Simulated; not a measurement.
## Cs2LiIrC6N6: field-gradient calculation

The run: field-gradient calculation of Cs2LiIrC6N6 (Fm-3m, 16 atoms in the cell). Method and program: DFT, r2SCAN, plane-wave PAW, default files, scalar-relativistic, frozen cores, no spin polarisation.

It belongs to a series of runs on one base structure; here: functional r2SCAN at the relaxed positions. Figures and captions count atoms from 1; the log counts them from 0 in places.

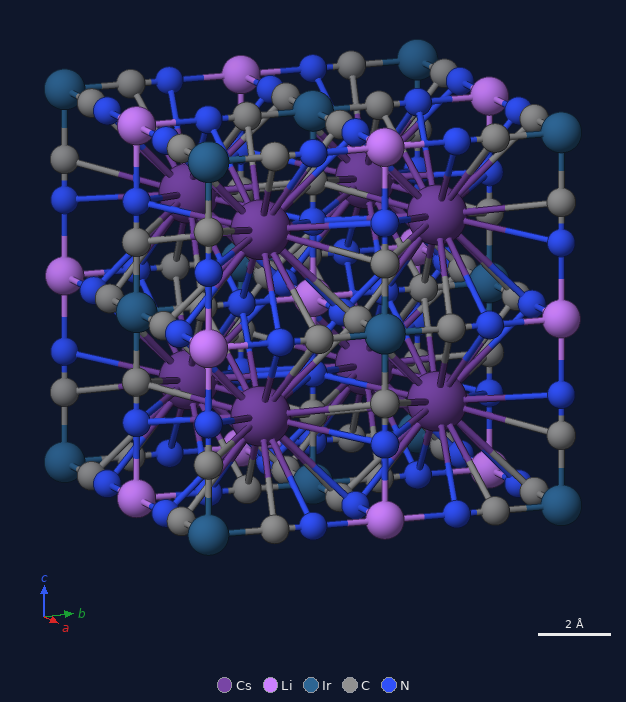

The input geometry (ball-and-stick view of the cell 4 times as large as that of the calculation, set on its symmetry axes, seen slightly off an axis).

Key numbers:

```csv
quantity,value
outcome,converged
space group (tolerance 0.01 Å),Fm-3m (225)
electrons treated,92
free energy,−27349.7320 eV
Fermi energy,4.470 eV
gap on the k-point mesh,5.85 eV
pressure,−1.15 GPa
field gradient V_zz (10²¹ V/m²),"Cs 0.0000, Cs 0.0000, Li 0.0000, Ir 0.0000, C −5.12, C −5.12, C −5.12, C −5.12 (the first 8 of 16 sites)"
"largest force (length of the vector), held atoms and coordinates included",0.905 eV/Å
hardware,"1 thread of Intel Xeon @ 2.50GHz (Skylake/Cascade Lake), 64 GiB of memory available, shared host"
wall time,58 s
peak memory,1.7 GiB
```

Notes:

The source structure is a doubtful database entry. The program warns: the field gradients leave out spin–orbit coupling. Spin–orbit coupling is left out, which matters for Ir.

The input:
```yaml
crystal:
  lattice:
    - [0.0, 5.36, 5.36]
    - [5.36, 0.0, 5.36]
    - [5.36, 5.36, 0.0]
  atoms:
    - { symbol: Cs, position: [0.25, 0.25, 0.25] }
    - { symbol: Cs, position: [0.75, 0.75, 0.75] }
    - { symbol: Li, position: [0.5, 0.5, 0.5] }
    - { symbol: Ir, position: [0.0, 0.0, 0.0] }
    - { symbol: C, position: [0.1875172412, 0.1875172412, 0.8124827588] }
    - { symbol: C, position: [0.8124827588, 0.8124827588, 0.1875172412] }
    - { symbol: C, position: [0.8124827588, 0.1875172412, 0.1875172412] }
    - { symbol: C, position: [0.1875172412, 0.8124827588, 0.8124827588] }
    - { symbol: C, position: [0.1875172412, 0.8124827588, 0.1875172412] }
    - { symbol: C, position: [0.8124827588, 0.1875172412, 0.8124827588] }
    - { symbol: "N", position: [0.2965880415, 0.2965880415, 0.7034119585] }
    - { symbol: "N", position: [0.7034119585, 0.7034119585, 0.2965880415] }
    - { symbol: "N", position: [0.7034119585, 0.2965880415, 0.2965880415] }
    - { symbol: "N", position: [0.2965880415, 0.7034119585, 0.7034119585] }
    - { symbol: "N", position: [0.2965880415, 0.7034119585, 0.2965880415] }
    - { symbol: "N", position: [0.7034119585, 0.2965880415, 0.7034119585] }
kpoints:
  mp_grid: { grid: [6, 6, 6] }
scf:
  occupations: { method: fermi_dirac, width: 0.05 }
hamiltonian:
  xc: r2scan
  pseudopotentials: { kind: paw, frozen_core: stored }
output:
  forces: true
  stress: true
  populations: true
  efg:
    quadrupole_moments_barn: { Cs: -0.00343, Li: -0.0401, Ir: 0.751, "N": 0.02044 }
```

Command:
```bash
dft run input.yaml --threads 1 --pin off --max-ram 3072MiB --backend cpu --events-out ev --progress --plain --runs-dir out
```

Output:
```
Cs, Ir: output.efg is read without spin–orbit coupling, which moves field gradients at and beside such atoms by some per cent and up to a factor of two; PAW files take it under magnetization.noncollinear and magnetization.spin_orbit
Engine: dft, x86_64-unknown-linux-gnu
Pseudopotentials: kind: paw
Pseudopotential: Cs, paw, valence charge 9, recommended cutoff 500 eV (meta_gga), Cs.paw
Pseudopotential: Li, paw, valence charge 3, recommended cutoff 500 eV (meta_gga), Li.paw
Pseudopotential: Ir, paw, valence charge 17, recommended cutoff 500 eV (meta_gga), Ir.paw
Pseudopotential: C, paw, valence charge 4, recommended cutoff 500 eV (meta_gga), C.paw
Pseudopotential: N, paw, valence charge 5, recommended cutoff 500 eV (meta_gga), N.paw
Functional definition: r2SCAN
  parameter k0 = 0.174
  parameter k1 = 0.065
  parameter a1 = 4.9479
  exchange = r2scan_x(k0 = k0, k1 = k1, a1 = a1)
  correlation = r2scan_c
Crystal: 16 atoms, lattice volume = 307.981 Å³
Basis set: ecut = 500 eV, 7799 PW (Γ), exchange–correlation on 240×240×240 points (64 copies of the dense FFT grid, shifted against one another)
Bands: 62, of which v1, the nominal top of the filled ones, is band 46 counted from 1 (45 counted from 0)
Symmetry: 48 space group operations
Space group: Fm-3m (ITA 225), of the structure as read, at distance tolerance 6.8e-5 Å
k-points: 16 of 216
Non-local potential: Cs, projectors of the file, l = 0: 3, l = 1: 2, l = 2: 2, l = 3: 2
Non-local potential: Li, projectors of the file, l = 0: 3, l = 1: 2, l = 2: 1
Non-local potential: Ir, projectors of the file, l = 0: 3, l = 1: 2, l = 2: 2, l = 3: 1
Non-local potential: C, projectors of the file, l = 0: 2, l = 1: 2, l = 2: 1
Non-local potential: N, projectors of the file, l = 0: 2, l = 1: 2, l = 2: 1
PAW form: soft (Blöchl's): semilocal exchange-correlation on the pseudo side does not see the compensation charge
PAW frozen core: Cs, as the file was generated: the input asks for it (`frozen_core: stored`)
PAW frozen core: Ir, as the file was generated: the input asks for it (`frozen_core: stored`)
PAW frozen core: C, as the file was generated: the input asks for it (`frozen_core: stored`)
PAW frozen core: N, as the file was generated: the input asks for it (`frozen_core: stored`)
PAW one-centre angular grid: Cs, 302 points (default); XC on 160 Gauss nodes
PAW one-centre angular grid: Li, 302 points (default); XC on 327 of its mesh's 2665 points in the sphere
PAW one-centre angular grid: Ir, 590 points (default); XC on 160 Gauss nodes
PAW one-centre angular grid: C, 302 points (default); XC on 239 of its mesh's 2573 points in the sphere
PAW one-centre angular grid: N, 302 points (default); XC on 160 Gauss nodes
Initial density: superposition of atomic densities (neutral atoms: chi_scale 0, normalization atom), corrected by the library's trained network
Initial wavefunctions: pseudopotential atomic-orbital guess
Functional: x = r2scan, c = r2scan; τ floored in thin density (d = 2e-4 eV/Å³)
SCF iter   1: F=—  HF=-27349.682436 eV  |F-HF|=—  |Δ(HF+E_count)|=         —  Δρ=7.94e-3  dr2=2.07e-1  dr2_τ=2.24e0  ethr=1.77e-3  ⟨swp⟩=8.8  Hψ=4961  notcnv=0
preconditioner: auto → Resta (q_TF=auto, 2.231 Å⁻¹)  ε∞=3.1  [insulator: Δε(μ)=5.917 eV  Ē_g=13.302 eV  σ=0.050 eV  W_gap=1.00  n_scr=58 (ndim 8)  ℏωp=19.2 eV  f_vac=0.094  D(μ)=0.00/eV (n_scr^D=0)  ε∞_Penn≈3.1]
SCF iter   2: F=—  HF=-27349.746152 eV  |F-HF|=—  |Δ(HF+E_count)|=   6.37e-2  Δρ=4.77e-3  dr2=3.14e-2  dr2_τ=1.13e-2  ethr=2.25e-4  ⟨swp⟩=2.1  Hψ=1896  notcnv=0  defer=143
SCF iter   3: F=—  HF=-27349.735558 eV  |F-HF|=—  |Δ(HF+E_count)|=   1.06e-2  Δρ=2.20e-3  dr2=7.94e-3  dr2_τ=1.15e-3  ethr=3.41e-5  ⟨swp⟩=2.0  Hψ=1480  notcnv=0  defer=143
SCF iter   4: F=—  HF=-27349.732900 eV  |F-HF|=—  |Δ(HF+E_count)|=   2.66e-3  Δρ=1.20e-3  dr2=3.69e-3  dr2_τ=6.50e-4  ethr=8.64e-6  ⟨swp⟩=2.3  Hψ=1425  notcnv=0  defer=143
SCF iter   5: F=—  HF=-27349.731714 eV  |F-HF|=—  |Δ(HF+E_count)|=   1.19e-3  Δρ=2.71e-4  dr2=1.89e-4  dr2_τ=1.90e-5  ethr=4.01e-6  ⟨swp⟩=2.0  Hψ=1377  notcnv=0  defer=143
SCF iter   6: F=—  HF=-27349.731728 eV  |F-HF|=—  |Δ(HF+E_count)|=   1.38e-5  Δρ=7.97e-5  dr2=2.22e-5  dr2_τ=9.22e-7  ethr=2.05e-7  ⟨swp⟩=2.0  Hψ=1457  notcnv=0  defer=143
SCF iter   7: F=—  HF=-27349.732043 eV  |F-HF|=—  |Δ(HF+E_count)|=   3.15e-4  Δρ=1.55e-5  dr2=6.80e-7  dr2_τ=7.81e-8  ethr=2.41e-8  ⟨swp⟩=2.0  Hψ=1506  notcnv=0  defer=143
SCF iter   8: F=-27349.732043 eV  HF=-27349.732043 eV  |F-HF|=1.67e-8  |Δ(HF+E_count)|=   5.24e-7  Δρ=3.88e-6  dr2=2.78e-8  dr2_τ=2.80e-9  ethr=1.09e-10  ⟨swp⟩=12.7  Hψ=5422  notcnv=0
SCF 1 converged in 8 iterations: F = -27349.732043 eV  dr2 = 2.78e-8
  greatest PAW one-centre occupation: 1.000 electrons in one spin orbital (limit 2), on the Ir atom at site 3 (counted from 0), in its partial waves of l = 0
SCF converged after 8 iterations
Free energy (F): -27349.732043 eV
Harris-Foulkes:  -27349.732043 eV  (|F-HF|=1.67e-8)
Internal energy: -27349.732043 eV  (E = F + TS)
E sigma→0 (E₀):  -27349.732043 eV
Fermi energy:    4.470073 eV
--- Per-component energies (eV) ---
  E_band       = -947.699716
  E_kinetic    = 2214.164989
  E_local      = -7191.392747  (includes V_loc(G=0)·N_el)
  E_nonlocal   = 544.495074
  E_hartree    = 2675.601957
  E_xc         = -1216.353961
  E_vxc        = -1506.827996  (∫ρ·V_xc dr)
  E_paw        = -20834.624508  (= ΣΔE_a)
  E_vpaw       = -450.314898  (= ΣTr[D̂ρ^β])
  E_aug_tail   = 0.000013  (compensation charges beyond the density's cutoff)
  E_vtau       = 90.970726  (kinetic-family band-sum trace: ∫τ·v_τ [+ j·A + Jᵃ·Aᵃ] dr)
  E_ewald      = -3541.622859
  E_smearing   = -0.000000  (= −TS)
  E_closure    = 0.000000  (closes the sum)
  Σ components = -27349.732043   (vs F -27349.732043, Δ=0.00e0)
--- Forces (eV/Å), atoms counted from 1 ---
  atom   1  Cs     0.00000000     0.00000000    -0.00000000
  atom   2  Cs     0.00000000     0.00000000     0.00000000
  atom   3  Li     0.00000000     0.00000000     0.00000000
  atom   4  Ir     0.00000000     0.00000000     0.00000000
  atom   5  C      0.00000000    -0.00000000     0.81279666
  atom   6  C     -0.00000000    -0.00000000    -0.81279666
  atom   7  C      0.81279666     0.00000000     0.00000000
  atom   8  C     -0.81279666    -0.00000000    -0.00000000
  atom   9  C     -0.00000000     0.81279666    -0.00000000
  atom  10  C      0.00000000    -0.81279666    -0.00000000
  atom  11  N      0.00000000    -0.00000000    -0.90525407
  atom  12  N     -0.00000000     0.00000000     0.90525407
  atom  13  N     -0.90525407     0.00000000     0.00000000
  atom  14  N      0.90525407    -0.00000000     0.00000000
  atom  15  N     -0.00000000    -0.90525407    -0.00000000
  atom  16  N      0.00000000     0.90525407     0.00000000
  max |Σ_I F_I| component: 1.11e-15 eV/Å
--- Stress (GPa, compression-positive) ---
       -1.147859      -0.000000       0.000000
       -0.000000      -1.147859       0.000000
        0.000000      -0.000000      -1.147859
  P = ⅓ Tr σ = -1.1479 GPa (-11.479 kbar)
--- PAW observables at the nuclei: V_zz in 10²¹ V/m², potentials from the cell's mean, atoms counted from 1 ---
  atom   1  Cs V_zz =    +0.000000   η = 0.0000   by run symmetry: forbidden   C_q = -0.0000 MHz
            electrostatic potential = -9370.348689 V   contact ρ = none
  atom   2  Cs V_zz =    +0.000000   η = 0.0000   by run symmetry: forbidden   C_q = -0.0000 MHz
            electrostatic potential = -9370.348689 V   contact ρ = none
  atom   3  Li V_zz =    +0.000000   η = 0.0000   by run symmetry: forbidden   C_q = -0.0000 MHz
            electrostatic potential = -168.688266 V   contact ρ = none
  atom   4  Ir V_zz =    -0.000000   η = 0.0000   by run symmetry: forbidden   C_q = -0.0000 MHz
            electrostatic potential = -15771.024963 V   contact ρ = none
  atom   5  C  V_zz =    -5.121532   η = 0.0000   by run symmetry: allowed
            electrostatic potential = -411.100772 V   contact ρ = none
  atom   6  C  V_zz =    -5.121532   η = 0.0000   by run symmetry: allowed
            electrostatic potential = -411.100772 V   contact ρ = none
  atom   7  C  V_zz =    -5.121532   η = 0.0000   by run symmetry: allowed
            electrostatic potential = -411.100772 V   contact ρ = none
  atom   8  C  V_zz =    -5.121532   η = 0.0000   by run symmetry: allowed
            electrostatic potential = -411.100772 V   contact ρ = none
  atom   9  C  V_zz =    -5.121532   η = 0.0000   by run symmetry: allowed
            electrostatic potential = -411.100772 V   contact ρ = none
  atom  10  C  V_zz =    -5.121532   η = 0.0000   by run symmetry: allowed
            electrostatic potential = -411.100772 V   contact ρ = none
  atom  11  N  V_zz =    -7.896662   η = 0.0000   by run symmetry: allowed   C_q = -3.9028 MHz
            electrostatic potential = -510.935224 V   contact ρ = none
  atom  12  N  V_zz =    -7.896662   η = 0.0000   by run symmetry: allowed   C_q = -3.9028 MHz
            electrostatic potential = -510.935224 V   contact ρ = none
  atom  13  N  V_zz =    -7.896662   η = 0.0000   by run symmetry: allowed   C_q = -3.9028 MHz
            electrostatic potential = -510.935224 V   contact ρ = none
  atom  14  N  V_zz =    -7.896662   η = 0.0000   by run symmetry: allowed   C_q = -3.9028 MHz
            electrostatic potential = -510.935224 V   contact ρ = none
  atom  15  N  V_zz =    -7.896662   η = 0.0000   by run symmetry: allowed   C_q = -3.9028 MHz
            electrostatic potential = -510.935224 V   contact ρ = none
  atom  16  N  V_zz =    -7.896662   η = 0.0000   by run symmetry: allowed   C_q = -3.9028 MHz
            electrostatic potential = -510.935224 V   contact ρ = none
--- Band table (eV; the first three rows and the last of 16) ---
  k-point 0: bands = ["-91.7131", "-47.9546", "-47.9546", "-47.9546", "-41.2085", "-18.6582", "-18.6453", "-15.3544", "-15.1825", "-15.1825", "-15.1825", "-15.1268", "-15.1268", "-6.7515", "-5.2411", "-5.2411", "-5.2044", "-5.2044", "-5.2044", "-5.1236", "-5.1236", "-5.1236", "-3.5459", "-3.5459", "-3.5459", "-2.2662", "-2.1165", "-2.1165", "-2.1165", "-0.7104", "-0.7104", "-0.6009", "-0.6009", "-0.6009", "-0.3489", "-0.3489", "-0.3489", "-0.1857", "-0.1857", "-0.1857", "0.1750", "0.1750", "0.1750", "1.0938", "1.0938", "1.0938", "7.4840", "7.4840", "7.4840", "7.5077", "7.5760", "7.5760", "8.0761", "8.0761", "8.0761", "8.6278", "8.6278", "8.6278", "9.2313", "9.2313", "10.2349", "10.3385"]
  k-point 1: bands = ["-91.7131", "-47.9546", "-47.9546", "-47.9546", "-41.2085", "-18.6571", "-18.6460", "-15.3447", "-15.1949", "-15.1795", "-15.1795", "-15.1300", "-15.1300", "-6.7373", "-5.2535", "-5.2535", "-5.1931", "-5.1931", "-5.1809", "-5.1216", "-5.1216", "-5.1033", "-3.6528", "-3.4899", "-3.4899", "-2.1824", "-2.1089", "-2.1089", "-2.0975", "-1.0309", "-1.0309", "-0.7166", "-0.5307", "-0.5307", "-0.4065", "-0.4065", "-0.3190", "-0.2059", "-0.0685", "-0.0685", "0.1385", "0.2324", "0.2324", "1.1495", "1.1687", "1.1687", "7.4529", "7.4945", "7.4945", "7.7070", "7.7132", "7.7132", "8.0843", "8.0843", "8.1680", "8.6531", "8.6531", "8.7030", "9.2310", "9.2310", "10.0530", "10.1523"]
  k-point 2: bands = ["-91.7131", "-47.9547", "-47.9546", "-47.9546", "-41.2085", "-18.6543", "-18.6478", "-15.3180", "-15.2271", "-15.1718", "-15.1718", "-15.1382", "-15.1382", "-6.7082", "-5.2761", "-5.2761", "-5.1662", "-5.1662", "-5.1247", "-5.1234", "-5.1234", "-5.0676", "-3.8384", "-3.3650", "-3.3650", "-2.2362", "-2.0966", "-2.0966", "-1.8104", "-1.3837", "-1.3837", "-1.0092", "-0.6417", "-0.6417", "-0.4340", "-0.4340", "-0.2382", "-0.2342", "-0.0145", "-0.0145", "0.0445", "0.4113", "0.4113", "1.2517", "1.2994", "1.2994", "7.4095", "7.5812", "7.5812", "7.8232", "7.8232", "8.2136", "8.3116", "8.3116", "8.3626", "8.6492", "8.6492", "8.8810", "9.2894", "9.2894", "9.5302", "9.8097"]
  k-point 15: bands = ["-91.7131", "-47.9546", "-47.9546", "-47.9546", "-41.2085", "-18.6515", "-18.6494", "-15.2783", "-15.2376", "-15.1841", "-15.1826", "-15.1579", "-15.1323", "-6.6731", "-5.3439", "-5.2622", "-5.1518", "-5.1404", "-5.0993", "-5.0968", "-5.0676", "-5.0505", "-3.5541", "-3.5115", "-3.4818", "-2.2435", "-2.1287", "-2.1016", "-2.0435", "-1.4095", "-1.3198", "-1.1223", "-0.6445", "-0.5971", "-0.5339", "-0.4848", "-0.4068", "-0.2989", "-0.2124", "0.0106", "0.3146", "0.3796", "0.4703", "1.1833", "1.4343", "1.5410", "7.6509", "7.7667", "7.8722", "8.0062", "8.1269", "8.2125", "8.3559", "8.4647", "8.5539", "8.7995", "8.8715", "8.8965", "9.0886", "9.1884", "9.3108", "9.5131"]
--- Löwdin populations: 16 sites ---
  site symbol       q [e]
     0     Cs      8.1419
     1     Cs      8.1419
     2     Li      2.3548
     3     Ir     16.0140
     4      C      4.1544
     5      C      4.1544
     6      C      4.1544
     7      C      4.1544
     8      C      4.1544
     9      C      4.1544
    10      N      5.3002
    11      N      5.3002
    12      N      5.3002
    13      N      5.3002
    14      N      5.3002
    15      N      5.3002
  spilling = 0.006741 (of n_electrons = 92.000000)
```

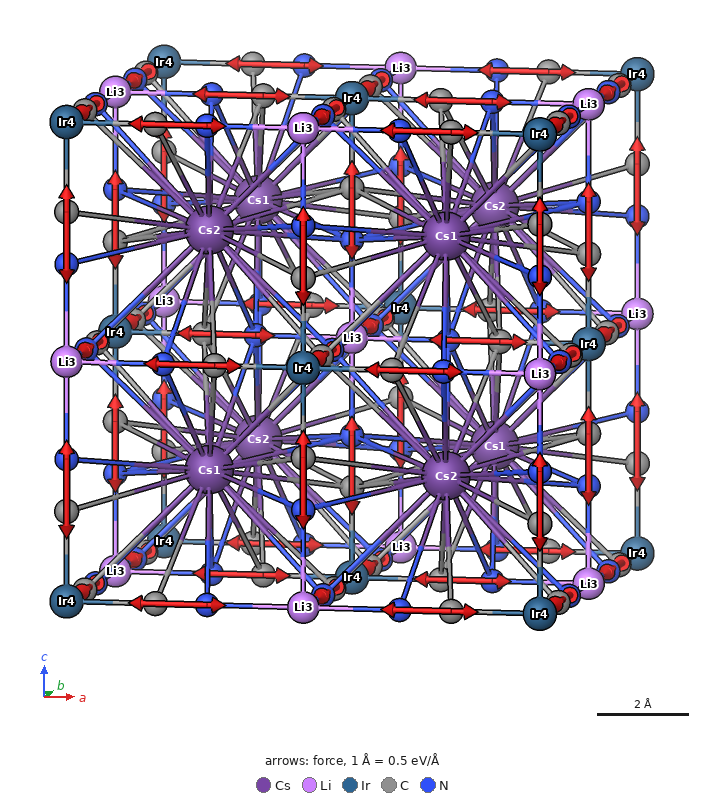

Forces on the atoms as red arrows (ball-and-stick view of the cell 4 times as large as that of the calculation, set on its symmetry axes, seen slightly off an axis; atoms are numbered from 1 in the order of the input). The largest act on all 6 N atoms (0.91 eV/Å); all 6 C atoms (0.81 eV/Å). The geometry is not a stationary point of this energy.
